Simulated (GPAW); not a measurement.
# How VO2 absorbs and reflects light

Aim: the dielectric function of VO2, and the optical constants that follow from it. The cell comes from an older database entry, whose edges can differ from later determinations, mostly by under a per cent.

Program: GPAW 26.7.0. Level of theory: DFT, PBE, plane-wave PAW (GPAW data sets), scalar-relativistic, RPA, optical limit. Results are calculated unless marked as measured.

## (1) The starting structure

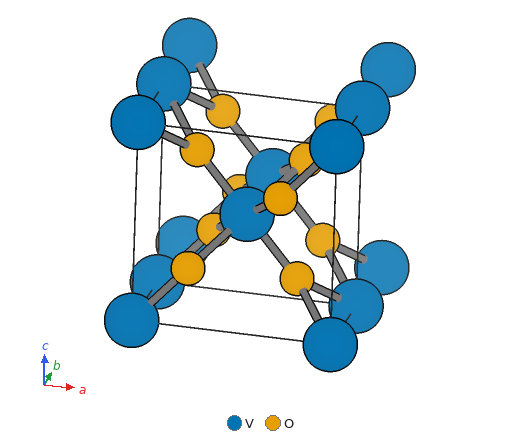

Start, viewed slightly off an axis; vanadium blue, oxygen orange. 1×2×1 cells are drawn. Some periodic images of atoms are drawn too.

## (2) Ground state

The self-consistent density comes first; it also tells whether there is a gap, which decides the occupations and the need for a Drude term.

This step: DFT, PBE, plane-wave PAW (GPAW data sets), scalar-relativistic, ground state (GPAW 26.7.0).

The input, gs.py:

```python
from ase import Atoms
from ase.dft.bandgap import bandgap
from gpaw import GPAW, PW, FermiDirac

atoms = Atoms(['V', 'V', 'O', 'O', 'O', 'O'],
              cell=[[4.506000000000, 0.000000000000, 0.000000000000],
                    [0.000000000000, 2.899000000000, 0.000000000000],
                    [-0.144218051600, 0.000000000000, 4.614747030300]],
              scaled_positions=[[0.500000000000, 0.500000000000, 0.500000000000],
                                [0.000000000000, 0.000000000000, 0.000000000000],
                                [0.274000000000, 0.000000000000, 0.296000000000],
                                [0.726000000000, 0.000000000000, 0.704000000000],
                                [0.239000000000, 0.500000000000, 0.794000000000],
                                [0.761000000000, 0.500000000000, 0.206000000000]],
              pbc=[True, True, True])
atoms.set_initial_magnetic_moments([2.0, 2.0, 0.0, 0.0, 0.0, 0.0])
atoms.calc = GPAW(mode=PW(400), xc='PBE', kpts={'size': (5, 8, 5), 'gamma': True},
                  occupations=FermiDirac(0.05), maxiter=150, txt='gs.txt')
print('energy (eV)', atoms.get_potential_energy())
print('Fermi level (eV)', atoms.calc.get_fermi_level())
print('valence electrons', atoms.calc.get_number_of_electrons())
print('gap (eV)', bandgap(atoms.calc, output=None)[0])
print('direct gap (eV)', bandgap(atoms.calc, direct=True, output=None)[0])
print('moments', atoms.get_magnetic_moments().round(3).tolist())
atoms.calc.write('gs.gpw')
```

Launch:

```sh
> OMP_NUM_THREADS=1 python gs.py
```

Numbers of over 12 decimals in the logs are rounded to 6 here.

The log of the run:

```text
__  _  _
 | _ |_)|_||  |
 |__||  | ||/\| - 26.7.0

Versions:
  Python: 3.12.14
  ASE:    3.29.0
  Numpy:  2.5.5
  Scipy:  1.18.1
  Libxc:  7.0.0

Input parameters:
  mode=PW(ecut=400.0),
  kpts=MonkhorstPack(size=(5, 8, 5), gamma=True),
  maxiter=150,
  occupations=Occupations(name='fermi-dirac', width=0.05, fixmagmom=False),
  xc=XC(name='PBE')

Diagonalizing LCAO Hamiltonian
Converting LCAO to pw mode

          O

             V O

          O     O

       V

Atoms  # Å, Bohr magnetons
|   | symbol |        x |        y |        z |    initial magnetic moments |
| 0 |      V | 2.180891 | 1.449500 | 2.307374 | ( 0.0000,  0.0000,  2.0000) |
| 1 |      V | 0.000000 | 0.000000 | 0.000000 | ( 0.0000,  0.0000,  2.0000) |
| 2 |      O | 1.191955 | 0.000000 | 1.365965 | ( 0.0000,  0.0000,  0.0000) |
| 3 |      O | 3.169826 | 0.000000 | 3.248782 | ( 0.0000,  0.0000,  0.0000) |
| 4 |      O | 0.962425 | 1.449500 | 3.664109 | ( 0.0000,  0.0000,  0.0000) |
| 5 |      O | 3.399357 | 1.449500 | 0.950638 | ( 0.0000,  0.0000,  0.0000) |

Unit cell  # Å
| periodic |         x |        y |        z |  lengths |    angles |
|      yes |  4.506000 | 0.000000 | 0.000000 | 4.506000 | 90.000000 |
|      yes |  0.000000 | 2.899000 | 0.000000 | 2.899000 | 91.790000 |
|      yes | -0.144218 | 0.000000 | 4.614747 | 4.617000 | 90.000000 |

Number of symmetries: 4
Symmetry operations  # r_c * U_cc + t_c -> r_c
|   | kind |            matrix            |
| 0 |  E   |  1, 0, 0,  0, 1, 0,  0, 0, 1 |
| 1 |  σ   |  1, 0, 0,  0,-1, 0,  0, 0, 1 |
| 2 |  C2  | -1, 0, 0,  0, 1, 0,  0, 0,-1 |
| 3 |  i   | -1, 0, 0,  0,-1, 0,  0, 0,-1 |

BZ-sampling:
  Number of BZ points: 200
  Number of IBZ points: 65

  Monkhorst-Pack size: [5, 8, 5]
  Monkhorst-Pack shift: [0.0, 0.0625, 0.0]

K-points  # in reciprocal-cell coordinates
|     |                                coordinates |     weight |
|   0 | (  0.00000000,   0.00000000,   0.00000000) | 0.00500000 |
|   1 | (  0.00000000,   0.00000000,   0.20000000) | 0.01000000 |
|   2 | (  0.00000000,   0.00000000,   0.40000000) | 0.01000000 |
|   3 | (  0.00000000,   0.12500000,   0.00000000) | 0.01000000 |
|   4 | (  0.00000000,   0.12500000,   0.20000000) | 0.02000000 |
|   5 | (  0.00000000,   0.12500000,   0.40000000) | 0.02000000 |
|   6 | (  0.00000000,   0.25000000,   0.00000000) | 0.01000000 |
|   7 | (  0.00000000,   0.25000000,   0.20000000) | 0.02000000 |
|   8 | (  0.00000000,   0.25000000,   0.40000000) | 0.02000000 |
|   9 | (  0.00000000,   0.37500000,   0.00000000) | 0.01000000 |
| ... |                                            |            |
|  64 | (  0.40000000,   0.50000000,   0.40000000) | 0.01000000 |

Plane wave coefficients: 1109
Cutoff: 400.0 eV

Spin-components: 2 (collinear spins)
Bands:           37
Projectors:      32
Spin-degeneracy: 1
Datatype:        complex128

Parallelization:
  kpt:    1
  domain: 1
  band:   1

Density:
  Valence electrons: 50.0
  Components: 2
  Grid points: [21 14 24]
  Charge: 0.0  # |e|

Potential:
  Grid points: [21 14 24]

species:
  V:
    name:    Vanadium
    id:
    Z:       23.0
    valence: 13
    core:    10
    charge:  0.0  # [|e|]
    compensation charges:
      type: gauss
      rc: 0.37  # [Å]
      lmax: 2
    cutoffs:
      filter: 2.14  # [Å]
      core: 0.96  # [Å]
    projectors
    | kind |    occ | energy [eV] | rcut [Å] |
    |   3s |  2.000 |     -70.222 |    1.254 |
    |   4s |  2.000 |      -4.702 |    1.254 |
    |   3p |  6.000 |     -44.043 |    1.281 |
    |   4p |  0.000 |      -1.444 |    1.281 |
    |   3d |  3.000 |      -5.164 |    1.169 |
    |    d |        |      22.047 |    1.169 |

    Using partial waves for V as LCAO basis

  O:
    name:    Oxygen
    id:
    Z:       8.0
    valence: 6
    core:    2
    charge:  0.0  # [|e|]
    compensation charges:
      type: gauss
      rc: 0.21  # [Å]
      lmax: 2
    cutoffs:
      filter: 1.17  # [Å]
      core: 0.83  # [Å]
    projectors
    | kind |    occ | energy [eV] | rcut [Å] |
    |   2s |  2.000 |     -23.961 |    0.688 |
    |   2p |  4.000 |      -9.029 |    0.598 |
    |    s |        |       3.251 |    0.688 |
    |    p |        |      18.182 |    0.598 |
    |    d |        |       0.000 |    0.619 |

    Using partial waves for O as LCAO basis

Reference energy: -59804.400329  # eV

eigensolver:
  PPCG
  Converge bands: occupied
  niter=2

density mixing:
  MSR1-Mixer
  Pratt-step length: 0.05
  Maximum mixing coefficient: 0.75
  Old densities: 10
  SVD Regularization: 0.005
  Good broyden scale: 1.0
  Trust region scale: 1.0
  Backstep threshold: 4.0
  History deletion threshold: 6.0
  Fourier metric: weight=20.0, sigma=0.015

occupation numbers:
  Fermi-Dirac:
    width: 0.0500  # eV

poisson solver:
  ecut: 3200.0  # eV

xc functional:
  name: PBE with 2 nearest neighbor stencil

convergence criteria:
- Maximum [total energy] change in last 3 cyles: 0.0005 eV / valence electron
- Maximum integral of absolute [dens]ity change: 0.0001 electrons / valence electron
- Maximum integral of absolute [eigenst]ate change: 4e-08 eV^2 / valence electron
maximum number of iterations: 150

SCF iterations
|iter     |      energy | eigst |  dens |  magmom |
|iter:   1||  -49.550348 | +0.19 |       |  +4.0026|
|iter:   2||  -47.239335 | -1.40 | -0.76 |  +3.9023|
|iter:   3||  -44.198036 | -0.50 | -0.82 |  +3.0913|
|iter:   4||  -45.096656 | -1.39 | -1.16 |  +2.8100|
|iter:   5||  -43.820754 | -1.63 | -1.02 |  +2.8086|
|iter:   6||  -43.815760 | -1.93 | -1.34 |  +2.2441|
|iter:   7||  -43.799136c| -2.67 | -1.77 |  +2.0242|
|iter:   8||  -43.799600c| -3.31 | -2.28 |  +1.9956|
|iter:   9||  -43.799532c| -4.21 | -2.45 |  +1.9860|
|iter:  10||  -43.799908c| -4.68 | -2.76 |  +1.9872|
|iter:  11||  -43.799952c| -5.47 | -3.24 |  +1.9898|
|iter:  12||  -43.799957c| -6.34 | -3.71 |  +1.9908|
|iter:  13||  -43.799955c| -7.12 | -4.22c|  +1.9908|
|iter:  14||  -43.799954c| -7.56c| -4.72c|  +1.9907|

Converged in 14 steps
SCF loop duration: 144.242 s (10.303 s/step)
Energy contributions relative to reference atoms: (reference = -59804.400329)

Energy contributions:
  Kinetic:          -5.287586
  Coulomb:           1.321062
  Zero:             -0.262572
  External:          0.000000
  Xc:              -39.559416
  Entropy:          -0.022886
  Spinorbit:         0.000000
  ----------------------------
  Free energy:     -43.811397
  Extrapolated:    -43.799954

dipole moment: (-10.726192, -23.548440, -11.348266)  # |e|*Ang

Total magnetic moment: (0.000000, 0.000000, 1.990653)

Local magnetic moments
|        x |        y |         z |
| 0.000000 | 0.000000 |  0.966715 |  # V    0
| 0.000000 | 0.000000 |  1.076246 |  # V    1
| 0.000000 | 0.000000 | -0.036787 |  # O    2
| 0.000000 | 0.000000 | -0.036787 |  # O    3
| 0.000000 | 0.000000 | -0.041761 |  # O    4
| 0.000000 | 0.000000 | -0.041761 |  # O    5

Fermi level: 6.653
Eigenvalues  # (at kpt = [0.000, 0.000, 0.000])
| band index |      eig [eV] | occ [0-1] |      eig [eV] | occ [0-1] |
|          0 |       -59.381 |     1.000 |       -58.338 |     1.000 |
|        ... |               |           |               |           |
|         19 |         3.259 |     1.000 |         3.201 |     1.000 |
|         20 |         4.869 |     1.000 |         4.773 |     1.000 |
|         21 |         4.890 |     1.000 |         4.782 |     1.000 |
|         22 |         5.016 |     1.000 |         4.909 |     1.000 |
|         23 |         5.233 |     1.000 |         5.301 |     1.000 |
|         24 |         5.371 |     1.000 |         6.652 |     0.507 |
|         25 |         5.621 |     1.000 |         7.002 |     0.001 |
|         26 |         6.372 |     0.996 |         7.312 |     0.000 |
|         27 |         6.394 |     0.994 |         7.440 |     0.000 |
|         28 |         6.436 |     0.987 |         7.578 |     0.000 |
|         29 |         8.555 |     0.000 |         9.378 |     0.000 |
|         30 |         8.875 |     0.000 |         9.647 |     0.000 |
|         31 |         9.849 |     0.000 |        10.385 |     0.000 |
|         32 |        10.321 |     0.000 |        10.839 |     0.000 |
|         33 |        11.934 |     0.000 |        12.316 |     0.000 |
|         34 |        13.809 |     0.000 |        14.109 |     0.000 |
|        ... |               |           |               |           |
|         36 |        16.929 |     0.000 |        17.221 |     0.000 |

No gap
No difference between direct/indirect transitions

--- standard output ---
energy (eV) -43.799954
Fermi level (eV) 6.652965
valence electrons 50.0
gap (eV) 0.0
direct gap (eV) 0.0
moments [0.967, 1.076, -0.037, -0.037, -0.042, -0.042]
```

Elapsed: 2.5 min, on 1 thread of Arm Neoverse V1, shared host; peak memory 0.25 GiB.

Numbers from this step:

| Item | Value |
| --- | --- |
| energy | -43.80 eV |
| Fermi energy | 6.653 eV |
| electrons | 50 |
| site moments | 0.967, 1.076, -0.037, -0.037, -0.042, -0.042 μB |

There are states at the Fermi level within the smearing, so the occupations stay smeared and the carriers get a Drude term.

## (3) Bands for the response

At the fixed density, many empty bands are solved on the mesh of the response, since the spectrum sums over them.

This step: DFT, PBE, plane-wave PAW (GPAW data sets), scalar-relativistic, bands at fixed density (GPAW 26.7.0).

The input, nscf.py:

```python
from ase.dft.bandgap import bandgap
from gpaw import GPAW, FermiDirac

calc = GPAW('gs.gpw').fixed_density(kpts={'size': (8, 12, 8), 'gamma': True}, nbands=53, convergence={'bands': 47},
                                    occupations=FermiDirac(0.05), txt='nscf.txt')
print('gap (eV)', bandgap(calc, output=None)[0])
print('direct gap (eV)', bandgap(calc, direct=True, output=None)[0])
print('top band over the Fermi level (eV)', min(calc.get_eigenvalues(kpt=k)[46] for k in range(len(calc.get_ibz_k_points()))) - calc.get_fermi_level())
calc.write('full.gpw', mode='all')
```

Launch:

```sh
> OMP_NUM_THREADS=1 python nscf.py
```

The log of the run:

```text
Diagonalizing LCAO Hamiltonian
Converting LCAO to pw mode
convergence criteria:
- Maximum integral of absolute [eigenst]ate change: 4e-08 eV^2 / valence electron
maximum number of iterations: 150

SCF iterations
|iter     |      energy | eigst |  dens |  magmom |
|iter:   1||             | +2.20 |       |  +1.9907|
|iter:   2||             | +1.20 |       |  +1.9907|
|iter:   3||             | +0.18 |       |  +1.9907|
|iter:   4||             | -1.06 |       |  +1.9907|
|iter:   5||             | -2.06 |       |  +1.9907|
|iter:   6||             | -3.22 |       |  +1.9907|
|iter:   7||             | -4.15 |       |  +1.9907|
|iter:   8||             | -5.24 |       |  +1.9907|
|iter:   9||             | -6.14 |       |  +1.9907|
|iter:  10||             | -7.09 |       |  +1.9907|
|iter:  11||             | -7.79c|       |  +1.9907|
SCF steps: 11
  __  _  _
 | _ |_)|_||  |
 |__||  | ||/\| - 26.7.0

Versions:
  Python: 3.12.14
  ASE:    3.29.0
  Numpy:  2.5.5
  Scipy:  1.18.1
  Libxc:  7.0.0

Input parameters:
  mode=PW(ecut=400.0),
  convergence={'bands': 47},
  gpts=array([21, 14, 24]),
  kpts=MonkhorstPack(size=(8, 12, 8), gamma=True),
  maxiter=150,
  nbands=53,
  occupations=Occupations(name='fermi-dirac', width=0.05, fixmagmom=False),
  parallel={},
  xc=XC(name='PBE')

--- standard output ---
gap (eV) 0.0
direct gap (eV) 0.0
top band over the Fermi level (eV) 19.178658
```

Elapsed: 9.3 min, on 1 thread; peak memory 0.71 GiB.

(Continued in part 2 of 2.)

[Machine, clock and banner lines and Python warnings are left out of the logs.]

[Logs are printed without paths, hosts, clocks, repeated set-up lines and the standing remarks that a program may print on its own settings, such as how far it seeks lower states.]

[Hosts, paths, dates, database ids (printed as entryN), source tags and the programs' standing remarks are cut or masked in the printed files.]
